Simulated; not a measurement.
## H_i (bond centre, by Cl) in AgCl (Fm-3m), charge −1

How does the lattice of AgCl (Fm-3m) respond to H_i (bond centre, by Cl) at charge −1, and which states lie at the filling edge? The model is a cell of 54 host atoms with 1 H put in.

Program: an electronic-structure code. Level of theory: plane-wave PAW DFT, r2SCAN; relaxation and single points of a defect supercell at fixed charge in a uniform background. Results are calculated unless marked as measured.

## (1) Set-up

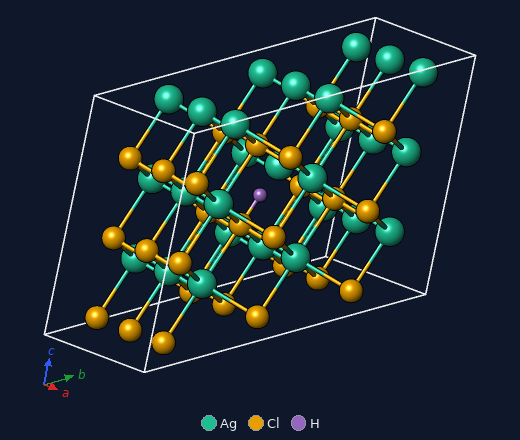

The starting structure, seen slightly off an axis (silver teal, chlorine orange, hydrogen purple).

The cell holds 55 atoms: 27 Ag, 27 Cl and 1 H. Cell: a = 11.763 Å, b = 11.763 Å, c = 11.763 Å, α = 60.0°, β = 60.0°, γ = 60.0°. It derives from AgCl (space group Fm-3m). Nearest the centre at fractional (0.417, 0.583, 0.583): H55 at 0.00 Å, Cl28 at 1.39 Å, Ag35 at 1.39 Å, Ag51 at 3.10 Å, Ag47 at 3.10 Å, Ag29 at 3.10 Å, Ag33 at 3.10 Å, Cl12 at 3.10 Å. The cell carries charge −1.

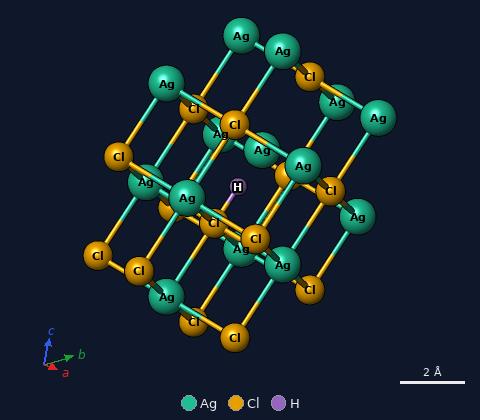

The atoms within 5 Å of the centre.

Known beforehand: the electronic dielectric constant, 5.33, and the static one, 16.41, computed on the host (DFPT, PBEsol, on the r2SCAN cell), and a cell off the functional's own equilibrium shifts the ionic part.

The cell's shortest repeat is 11.8 Å.

## (2) Relaxation, r2SCAN

Random displacements of about 0.05 Å break the site symmetry at the start, so that the relaxation can reach a distorted minimum if there is one. Forces are taken at one point at (¼, ¼, ¼). The cell holds 1 electron more than the neutral one, with a uniform background that keeps it neutral on the whole.

Input file qm1.relax/input.yaml:

```yaml
crystal:
  lattice:
    - [0.0, 8.317989, 8.317989]
    - [8.317989, 0.0, 8.317989]
    - [8.317989, 8.317989, 0.0]
  atoms:
    - { symbol: Ag, position: [0.0, 0.0, 0.0] }
    - { symbol: Cl, position: [0.16666667, 0.16666667, 0.16666667] }
    - { symbol: Ag, position: [0.0, 0.0, 0.33333333] }
    - { symbol: Cl, position: [0.16666667, 0.16666667, 0.5] }
    - { symbol: Ag, position: [0.0, 0.0, 0.66666667] }
    - { symbol: Cl, position: [0.16666667, 0.16666667, 0.83333333] }
    - { symbol: Ag, position: [0.0, 0.33333333, 0.0] }
    - { symbol: Cl, position: [0.16666667, 0.5, 0.16666667] }
    - { symbol: Ag, position: [0.0, 0.33333333, 0.33333333] }
    - { symbol: Cl, position: [0.16666667, 0.5, 0.5] }
    - { symbol: Ag, position: [0.0, 0.33333333, 0.66666667] }
    - { symbol: Cl, position: [0.16666667, 0.5, 0.83333333] }
    - { symbol: Ag, position: [0.0, 0.66666667, 0.0] }
    - { symbol: Cl, position: [0.16666667, 0.83333333, 0.16666667] }
    - { symbol: Ag, position: [0.0, 0.66666667, 0.33333333] }
    - { symbol: Cl, position: [0.16666667, 0.83333333, 0.5] }
    - { symbol: Ag, position: [0.0, 0.66666667, 0.66666667] }
    - { symbol: Cl, position: [0.16666667, 0.83333333, 0.83333333] }
    - { symbol: Ag, position: [0.33333333, 0.0, 0.0] }
    - { symbol: Cl, position: [0.5, 0.16666667, 0.16666667] }
    - { symbol: Ag, position: [0.33333333, 0.0, 0.33333333] }
    - { symbol: Cl, position: [0.5, 0.16666667, 0.5] }
    - { symbol: Ag, position: [0.33333333, 0.0, 0.66666667] }
    - { symbol: Cl, position: [0.5, 0.16666667, 0.83333333] }
    - { symbol: Ag, position: [0.33333333, 0.33333333, 0.0] }
    - { symbol: Cl, position: [0.5, 0.5, 0.16666667] }
    - { symbol: Ag, position: [0.33333333, 0.33333333, 0.33333333] }
    - { symbol: Cl, position: [0.5, 0.5, 0.5] }
    - { symbol: Ag, position: [0.33333333, 0.33333333, 0.66666667] }
    - { symbol: Cl, position: [0.5, 0.5, 0.83333333] }
    - { symbol: Ag, position: [0.33333333, 0.66666667, 0.0] }
    - { symbol: Cl, position: [0.5, 0.83333333, 0.16666667] }
    - { symbol: Ag, position: [0.33333333, 0.66666667, 0.33333333] }
    - { symbol: Cl, position: [0.5, 0.83333333, 0.5] }
    - { symbol: Ag, position: [0.33333333, 0.66666667, 0.66666667] }
    - { symbol: Cl, position: [0.5, 0.83333333, 0.83333333] }
    - { symbol: Ag, position: [0.66666667, 0.0, 0.0] }
    - { symbol: Cl, position: [0.83333333, 0.16666667, 0.16666667] }
    - { symbol: Ag, position: [0.66666667, 0.0, 0.33333333] }
    - { symbol: Cl, position: [0.83333333, 0.16666667, 0.5] }
    - { symbol: Ag, position: [0.66666667, 0.0, 0.66666667] }
    - { symbol: Cl, position: [0.83333333, 0.16666667, 0.83333333] }
    - { symbol: Ag, position: [0.66666667, 0.33333333, 0.0] }
    - { symbol: Cl, position: [0.83333333, 0.5, 0.16666667] }
    - { symbol: Ag, position: [0.66666667, 0.33333333, 0.33333333] }
    - { symbol: Cl, position: [0.83333333, 0.5, 0.5] }
    - { symbol: Ag, position: [0.66666667, 0.33333333, 0.66666667] }
    - { symbol: Cl, position: [0.83333333, 0.5, 0.83333333] }
    - { symbol: Ag, position: [0.66666667, 0.66666667, 0.0] }
    - { symbol: Cl, position: [0.83333333, 0.83333333, 0.16666667] }
    - { symbol: Ag, position: [0.66666667, 0.66666667, 0.33333333] }
    - { symbol: Cl, position: [0.83333333, 0.83333333, 0.5] }
    - { symbol: Ag, position: [0.66666667, 0.66666667, 0.66666667] }
    - { symbol: Cl, position: [0.83333333, 0.83333333, 0.83333333] }
    - { symbol: H, position: [0.416667, 0.583333, 0.583333] }
  host:
    repeats: [3, 3, 3]
    atoms:
      - { symbol: Ag, position: [0.0, 0.0, 0.0] }
      - { symbol: Cl, position: [0.5, 0.5, 0.5] }
total_charge: -1
basis:
  ecutwfc: 500
  xc_grid: 2
hamiltonian:
  xc: r2scan
  pseudopotentials: { kind: paw, paw: { folder: soft_1 } }
kpoints:
  mp_grid: { grid: [1, 1, 1], shift: [0.25, 0.25, 0.25] }
scf:
  occupations: { method: fixed }
  max_iter: 60
output:
  forces: true
  charged_corrections:
    epsilon: 5.33
    static_epsilon: 16.41
    defect_position: [0.416667, 0.583333, 0.583333]
relax:
  f_tol: 0.02
  max_steps: 80
  random_displacement: { amplitude: 0.05, seed: 8171 }
checkpoint:
  write: "../qm1.relax.run"
  compress: false
  write_wavefunctions: true
  write_every: 100000
```

Command:

```bash
$ dft run input.yaml --threads 4 --pin off --max-ram 15073MiB --backend cpu --events-out ev --progress --plain --runs-dir out
```

Numbers of over 12 decimals in the logs are rounded to 6 here.

Log:

```text
[... repeated set-up lines and file paths are left out, and long positions are rounded to six places ...]
Engine: dft, aarch64-unknown-linux-gnu
Pseudopotentials: kind: paw
Pseudopotential: Ag, paw, valence charge 19, recommended cutoff 500 eV (meta_gga), soft_1/Ag.paw
Pseudopotential: Cl, paw, valence charge 7, recommended cutoff 500 eV (meta_gga), soft_1/Cl.paw
Pseudopotential: H, paw, valence charge 1, recommended cutoff 500 eV (meta_gga), soft_1/H.paw
Functional definition: r2SCAN
  parameter k0 = 0.174
  parameter k1 = 0.065
  parameter a1 = 4.9479
  exchange = r2scan_x(k0 = k0, k1 = k1, a1 = a1)
  correlation = r2scan_c
Crystal: 55 atoms, lattice volume = 1151.026 Å³
Basis set: ecut = 500 eV, 29123 PW (Γ), exchange–correlation on 180×180×180 points (8 copies of the dense FFT grid, shifted against one another)
Bands: 423, of which v1, the nominal top of the filled ones, is band 352 counted from 1 (351 counted from 0)
Symmetry: 1 space group operations
k-points: 1
Non-local potential: Ag, projectors of the file, l = 0: 3, l = 1: 2, l = 2: 2, l = 3: 1
Non-local potential: Cl, projectors of the file, l = 0: 2, l = 1: 2, l = 2: 1
Non-local potential: H, projectors of the file, l = 0: 2, l = 1: 1
PAW form: soft (Blöchl's): semilocal exchange-correlation on the pseudo side does not see the compensation charge
PAW frozen core: Ag, regenerated for the run's functional (the file was generated under x = pbe(κ = 0.804, μ = 0.219515), c = pbe(β = 0.066725))
PAW frozen core: Cl, regenerated for the run's functional (the file was generated under x = pbe(κ = 0.804, μ = 0.219515), c = pbe(β = 0.066725))
PAW one-centre angular grid: Ag, 590 points (default); XC on 160 Gauss nodes
PAW one-centre angular grid: Cl, 302 points (default); XC on 160 Gauss nodes
PAW one-centre angular grid: H, 302 points (default); XC on 160 Gauss nodes
Initial density: superposition of atomic densities (chi_scale 0.1, normalization cell, long waves kept (reshape's long-wave potential 0.03 eV rms))
Initial wavefunctions: pseudopotential atomic-orbital guess
Functional: x = r2scan, c = r2scan; τ floored in thin density (d = 2e-4 eV/Å³)
SCF iter   1: F=—  HF=-234614.780357 eV  |F-HF|=—  |Δ(HF+E_count)|=         —  Δρ=5.71e-2  dr2=4.65e1  dr2_τ=6.72e-1  ethr=3.10e-3  ⟨swp⟩=5.0  Hψ=1354  notcnv=0  defer=67
preconditioner: auto → Resta (q_TF=auto, 2.514 Å⁻¹)  ε∞=5.6  [insulator: Δε(μ)=1.035 eV  Ē_g=11.231 eV  n_scr=330 (ndim 8)  ℏωp=24.2 eV  f_vac=0.012  ε∞_Penn≈5.6]
SCF iter   2: F=—  HF=-234600.725668 eV  |F-HF|=—  |Δ(HF+E_count)|=    1.41e1  Δρ=1.73e-2  dr2=3.80e0  dr2_τ=5.37e-1  ethr=3.10e-3  ⟨swp⟩=4.0  Hψ=831  notcnv=0  defer=67
SCF iter   3: F=—  HF=-234599.980263 eV  |F-HF|=—  |Δ(HF+E_count)|=   7.45e-1  Δρ=6.90e-3  dr2=3.43e-1  dr2_τ=1.48e-2  ethr=5.40e-4  ⟨swp⟩=3.0  Hψ=693  notcnv=0  defer=69
SCF iter   4: F=—  HF=-234600.006958 eV  |F-HF|=—  |Δ(HF+E_count)|=   2.67e-2  Δρ=1.53e-3  dr2=2.01e-2  dr2_τ=1.87e-3  ethr=4.88e-5  ⟨swp⟩=3.0  Hψ=604  notcnv=0  defer=69
SCF iter   5: F=—  HF=-234600.009479 eV  |F-HF|=—  |Δ(HF+E_count)|=   2.52e-3  Δρ=4.27e-4  dr2=2.26e-3  dr2_τ=1.61e-4  ethr=2.86e-6  ⟨swp⟩=2.0  Hψ=710  notcnv=0  defer=69
SCF iter   6: F=—  HF=-234600.012147 eV  |F-HF|=—  |Δ(HF+E_count)|=   2.67e-3  Δρ=2.17e-4  dr2=5.25e-4  dr2_τ=4.17e-5  ethr=3.21e-7  ⟨swp⟩=3.0  Hψ=777  notcnv=0  defer=69
SCF iter   7: F=—  HF=-234600.012127 eV  |F-HF|=—  |Δ(HF+E_count)|=   2.03e-5  Δρ=3.63e-5  dr2=1.48e-5  dr2_τ=1.68e-6  ethr=7.46e-8  ⟨swp⟩=2.0  Hψ=708  notcnv=0  defer=69
SCF iter   8: F=-234600.012132 eV  HF=-234600.012132 eV  |F-HF|=1.41e-7  |Δ(HF+E_count)|=   4.47e-6  Δρ=8.36e-6  dr2=7.79e-7  dr2_τ=4.36e-8  ethr=1.42e-9  ⟨swp⟩=4.0  Hψ=1348  notcnv=0
SCF 1 converged in 8 iterations: F = -234600.012132 eV  dr2 = 7.79e-7
  greatest PAW one-centre occupation: 1.003 electrons in one spin orbital (limit 2), on the Ag atom at site 34 (counted from 0), in its partial waves of l = 0
relax step   1: F+E_penalty+E_count = -234600.01213171 eV  Δ(F+E_penalty+E_count) = +0.000e0 eV  max|allowed force component| = 7.159e0 eV/Å  Δτ_max = 0.0000 Å  (8 SCF iters, dr2 threshold 1.00e-5 eV, accepted)
[... the SCF cycles and remarks between the steps are left out from here to the last step ...]
relax step   2: F+E_penalty+E_count = -234601.15042028 eV  Δ(F+E_penalty+E_count) = -1.138e0 eV  max|allowed force component| = 2.745e0 eV/Å  Δτ_max = 0.1774 Å  (6 SCF iters, dr2 threshold 1.00e-4 eV, accepted)
relax step   3: F+E_penalty+E_count = -234601.54976631 eV  Δ(F+E_penalty+E_count) = -3.993e-1 eV  max|allowed force component| = 7.538e-1 eV/Å  Δτ_max = 0.1531 Å  (6 SCF iters, dr2 threshold 1.00e-4 eV, accepted)
relax step   4: F+E_penalty+E_count = -234601.75997058 eV  Δ(F+E_penalty+E_count) = -2.102e-1 eV  max|allowed force component| = 1.127e0 eV/Å  Δτ_max = 0.1466 Å  (6 SCF iters, dr2 threshold 4.29e-5 eV, accepted)
relax step   5: F+E_penalty+E_count = -234602.03411206 eV  Δ(F+E_penalty+E_count) = -2.741e-1 eV  max|allowed force component| = 1.160e0 eV/Å  Δτ_max = 0.1950 Å  (6 SCF iters, dr2 threshold 9.57e-5 eV, accepted)
relax step   6: F+E_penalty+E_count = -234602.21429675 eV  Δ(F+E_penalty+E_count) = -1.802e-1 eV  max|allowed force component| = 1.638e-1 eV/Å  Δτ_max = 0.2000 Å  (6 SCF iters, dr2 threshold 1.00e-4 eV, accepted)
relax step   7: F+E_penalty+E_count = -234602.27090113 eV  Δ(F+E_penalty+E_count) = -5.660e-2 eV  max|allowed force component| = 3.212e-1 eV/Å  Δτ_max = 0.2000 Å  (7 SCF iters, dr2 threshold 1.68e-6 eV, accepted)
relax step   8: F+E_penalty+E_count = -234602.31728916 eV  Δ(F+E_penalty+E_count) = -4.639e-2 eV  max|allowed force component| = 1.136e-1 eV/Å  Δτ_max = 0.1989 Å  (7 SCF iters, dr2 threshold 6.45e-6 eV, accepted)
relax step   9: F+E_penalty+E_count = -234602.40374522 eV  Δ(F+E_penalty+E_count) = -8.646e-2 eV  max|allowed force component| = 1.683e-1 eV/Å  Δτ_max = 0.1968 Å  (8 SCF iters, dr2 threshold 1.62e-6 eV, accepted)
relax step  10: F+E_penalty+E_count = -234602.51628697 eV  Δ(F+E_penalty+E_count) = -1.125e-1 eV  max|allowed force component| = 1.855e-1 eV/Å  Δτ_max = 0.1964 Å  (7 SCF iters, dr2 threshold 3.55e-6 eV, accepted)
relax step  11: F+E_penalty+E_count = -234602.63862670 eV  Δ(F+E_penalty+E_count) = -1.223e-1 eV  max|allowed force component| = 1.693e-1 eV/Å  Δτ_max = 0.1953 Å  (6 SCF iters, dr2 threshold 3.44e-5 eV, accepted)
relax step  12: F+E_penalty+E_count = -234602.71718572 eV  Δ(F+E_penalty+E_count) = -7.856e-2 eV  max|allowed force component| = 2.198e-1 eV/Å  Δτ_max = 0.1952 Å  (6 SCF iters, dr2 threshold 2.39e-5 eV, accepted)
[...]
relax step  16: F+E_penalty+E_count = -234602.88241375 eV  Δ(F+E_penalty+E_count) = -5.609e-2 eV  max|allowed force component| = 3.504e-2 eV/Å  Δτ_max = 0.2000 Å  (7 SCF iters, dr2 threshold 1.11e-5 eV, accepted)
relax step  17: F+E_penalty+E_count = -234602.89327864 eV  Δ(F+E_penalty+E_count) = -1.086e-2 eV  max|allowed force component| = 1.441e-1 eV/Å  Δτ_max = 0.1950 Å  (9 SCF iters, accepted)
relax step  18: F+E_penalty+E_count = -234602.91600425 eV  Δ(F+E_penalty+E_count) = -2.273e-2 eV  max|allowed force component| = 6.367e-2 eV/Å  Δτ_max = 0.1363 Å  (7 SCF iters, dr2 threshold 1.57e-6 eV, accepted)
relax step  19: F+E_penalty+E_count = -234602.93049759 eV  Δ(F+E_penalty+E_count) = -1.449e-2 eV  max|allowed force component| = 1.442e-1 eV/Å  Δτ_max = 0.2000 Å  (7 SCF iters, dr2 threshold 7.92e-7 eV, accepted)
relax step  20: F+E_penalty+E_count = -234602.94296745 eV  Δ(F+E_penalty+E_count) = -1.247e-2 eV  max|allowed force component| = 1.560e-1 eV/Å  Δτ_max = 0.1921 Å  (7 SCF iters, dr2 threshold 4.06e-6 eV, accepted)
relax step  21: F+E_penalty+E_count = -234602.95511518 eV  Δ(F+E_penalty+E_count) = -1.215e-2 eV  max|allowed force component| = 4.420e-2 eV/Å  Δτ_max = 0.0974 Å  (6 SCF iters, dr2 threshold 2.43e-5 eV, accepted)
relax step  22: F+E_penalty+E_count = -234602.96180653 eV  Δ(F+E_penalty+E_count) = -6.691e-3 eV  max|allowed force component| = 5.930e-2 eV/Å  Δτ_max = 0.0712 Å  (7 SCF iters, accepted)
relax step  23: F+E_penalty+E_count = -234602.97390549 eV  Δ(F+E_penalty+E_count) = -1.210e-2 eV  max|allowed force component| = 2.673e-2 eV/Å  Δτ_max = 0.1278 Å  (8 SCF iters, accepted)
relax step  24: F+E_penalty+E_count = -234602.97588108 eV  Δ(F+E_penalty+E_count) = -1.976e-3 eV  max|allowed force component| = 5.276e-2 eV/Å  Δτ_max = 0.1187 Å  (8 SCF iters, accepted)
relax step  25: F+E_penalty+E_count = -234602.97846985 eV  Δ(F+E_penalty+E_count) = -2.589e-3 eV  max|allowed force component| = 1.881e-2 eV/Å  Δτ_max = 0.0262 Å  (6 SCF iters, dr2 threshold 5.66e-7 eV, accepted)
iter 1 solved again at ethr=5.00e-11 eV; its pass at ethr=3.10e-3 eV (dr2=3.52e-7 eV) is discarded
SCF iter   1: F=—  HF=-234602.978470 eV  |F-HF|=—  |Δ(HF+E_count)|=         —  Δρ=5.85e-6  dr2=3.52e-7  dr2_τ=1.20e-8  ethr=5.00e-11  ⟨swp⟩=1.0  Hψ=1105  notcnv=0  defer=63
SCF iter   2: F=—  HF=-234602.978470 eV  |F-HF|=—  |Δ(HF+E_count)|=   3.72e-8  Δρ=3.47e-6  dr2=1.57e-7  dr2_τ=4.38e-9  ethr=4.99e-11  ⟨swp⟩=2.0  Hψ=683  notcnv=0  defer=63
SCF iter   3: F=-234602.978470 eV  HF=-234602.978470 eV  |F-HF|=3.64e-9  |Δ(HF+E_count)|=   3.74e-8  Δρ=9.90e-7  dr2=1.34e-8  dr2_τ=1.56e-9  ethr=1.42e-11  ⟨swp⟩=4.0  Hψ=1347  notcnv=0
SCF 26 converged in 3 iterations: F = -234602.978470 eV  dr2 = 1.34e-8
relax step  26: F+E_penalty+E_count = -234602.97846992 eV  Δ(F+E_penalty+E_count) = -7.261e-8 eV  max|allowed force component| = 1.882e-2 eV/Å  Δτ_max = 0.0000 Å  (3 SCF iters, accepted)
NSCF: frozen V_eff on 1 k-points
the band table was solved once a step of the walk had ended and its energy, with any forces and stress, was formed, with the checks that follow a solve (1685 applications of the Hamiltonian). They found nothing against the state; [...]
iter 1 solved again at ethr=1.92e-12 eV; its pass at ethr=3.10e-3 eV (dr2=1.35e-8 eV) is discarded
SCF iter   1: F=—  HF=-234602.978470 eV  |F-HF|=—  |Δ(HF+E_count)|=         —  Δρ=9.90e-7  dr2=1.34e-8  dr2_τ=1.56e-9  ethr=1.92e-12  ⟨swp⟩=2.0  Hψ=1516  notcnv=0
SCF iter   2: F=-234602.978470 eV  HF=-234602.978470 eV  |F-HF|=1.16e-10  |Δ(HF+E_count)|=  8.15e-10  Δρ=4.44e-7  dr2=4.17e-9  dr2_τ=1.20e-10  ethr=1.90e-12  ⟨swp⟩=3.0  Hψ=1130  notcnv=0
SCF 27 converged in 2 iterations: F = -234602.978470 eV  dr2 = 4.17e-9
NSCF: frozen V_eff on 1 k-points
the band table was solved once a step of the walk had ended and its energy, with any forces and stress, was formed, with the checks that follow a solve (1166 applications of the Hamiltonian). They found nothing against the state; [...]
SCF converged after 2 iterations
Free energy (F): -234602.978470 eV
Harris-Foulkes:  -234602.978470 eV  (|F-HF|=1.16e-10)
Internal energy: -234602.978470 eV  (E = F + TS)
E sigma→0 (E₀):  -234602.978470 eV
Fermi energy:    7.990432 eV
--- Per-component energies (eV) ---
  E_band       = -10388.593605
  E_kinetic    = 16847.341507
  E_local      = -84834.519659  (includes V_loc(G=0)·N_el)
  E_nonlocal   = 1807.706950
  E_hartree    = 39419.934856
  E_xc         = -6851.380306
  E_vxc        = -9406.053442  (∫ρ·V_xc dr)
  E_paw        = -125497.178691  (= ΣΔE_a)
  E_vpaw       = -14249.443811  (= ΣTr[D̂ρ^β])
  E_aug_tail   = 0.004665  (compensation charges beyond the density's cutoff)
  E_vtau       = 606.500735  (kinetic-family band-sum trace: ∫τ·v_τ [+ j·A + Jᵃ·Aᵃ] dr)
  E_ewald      = -75477.453552
  E_core_change = -17.434240  (= ΣΔE_core)
  E_smearing   = -0.000000  (= −TS)
  E_closure    = 0.000000  (closes the sum)
  E_deformation_potential = -14.143796  (in the stress; not in F)
  Σ components = -234602.978470   (vs F -234602.978470, Δ=0.00e0)
--- Forces (eV/Å), atoms counted from 1 ---
  atom   1  Ag    -0.00479286     0.00064106    -0.00357920
  atom   2  Cl    -0.00562654     0.00594723     0.00213935
  [... 9 atoms left out ...]
  atom  12  Cl     0.00261790    -0.00087399     0.00097655
  [... 3 atoms left out ...]
  atom  16  Cl     0.00843056    -0.00271299     0.00069500
  [... 11 atoms left out ...]
  atom  28  Cl    -0.01395655    -0.00269536     0.00969393
  atom  29  Ag     0.00296449    -0.01213506     0.01189443
  [... 3 atoms left out ...]
  atom  33  Ag    -0.00360969     0.01529924     0.00280786
  atom  34  Cl    -0.00560407     0.00344776    -0.00542887
  atom  35  Ag    -0.00256388    -0.00777515     0.01202878
  [... 11 atoms left out ...]
  atom  47  Ag     0.00387315    -0.00847989    -0.00006861
  [... 3 atoms left out ...]
  atom  51  Ag     0.00376888    -0.00251486    -0.01065500
  [... 3 atoms left out ...]
  atom  55  H     -0.01174225     0.00536299    -0.01521573
  max |Σ_I F_I| component: 3.37e-3 eV/Å
--- Charged-cell corrections in eV (Makov–Payne, q = -1.000 e, ε = 16.410) ---
  F (periodic)     = -234602.978470  (uncorrected; the corrections below are reported, never added to it)
  E_corr1          = +0.120918  (monopole, q²α_M/2εL)
  F Makov-Payne    = -234602.857552  (F + E_corr1; no measured alignment; for a localised charge, not one spread in a band: unchecked)
  no potential alignment in this run, which stands beside a crystal: run the host's input off dft write-host-input, and read the two finished runs by dft place-levels (neither reads a slab, a wire or a sheet, whose cell leaves a vacuum)
--- Band table (eV) ---
  k-point 0: bands = ["-85.0553", "-85.0037", "-84.7380", "-84.6512", [... 415 left out ...] "16.4977", "16.5237", "16.5742", "16.6010"]
--- Relaxed structure (26 steps of the walk, 26 accepted, 0 SCFs on fresh bases) ---
  F+E_penalty+E_count = -234602.97846992 eV   max|allowed force component| = 1.882e-2 eV/Å
  atoms:
    - { symbol: Ag, position: [0.012316, -0.015430, 0.000100] }
    - { symbol: Cl, position: [0.150863, 0.164619, 0.181061] }
    [... 9 atoms left out ...]
    - { symbol: Cl, position: [0.165081, 0.488949, 0.839911] }
    [... 3 atoms left out ...]
    - { symbol: Cl, position: [0.138343, 0.849772, 0.530756] }
    [... 11 atoms left out ...]
    - { symbol: Cl, position: [0.615336, 0.451752, 0.401352] }
    - { symbol: Ag, position: [0.375404, 0.375995, 0.624278] }
    [... 3 atoms left out ...]
    - { symbol: Ag, position: [0.335765, 0.651722, 0.361226] }
    - { symbol: Cl, position: [0.496876, 0.829380, 0.503641] }
    - { symbol: Ag, position: [0.395914, 0.625861, 0.604962] }
    [... 11 atoms left out ...]
    - { symbol: Ag, position: [0.638819, 0.351833, 0.652380] }
    [... 3 atoms left out ...]
    - { symbol: Ag, position: [0.671924, 0.673785, 0.322049] }
    [... 3 atoms left out ...]
    - { symbol: H, position: [0.331734, 0.568006, 0.541146] }
```

Elapsed: 18 min, on 4 threads of Arm Neoverse V1, shared host; peak memory 3.9 GiB; 71 min of CPU time.

(Continued in part 2 of 2.)

[Logs are printed without paths, hosts, clocks, repeated set-up lines and the standing remarks that a program may print on its own settings, such as how far it seeks lower states.]

[Hosts, paths, dates, database ids (printed as entryN), source tags and the programs' standing remarks are cut or masked in the printed files.]

[A defect's name tells the site on which it was built; relaxed atoms can leave that site.]

[For some hosts the program warned that the k-mesh of the response run may be too coarse for force constants and the static dielectric constant; such warnings are not shown here.]
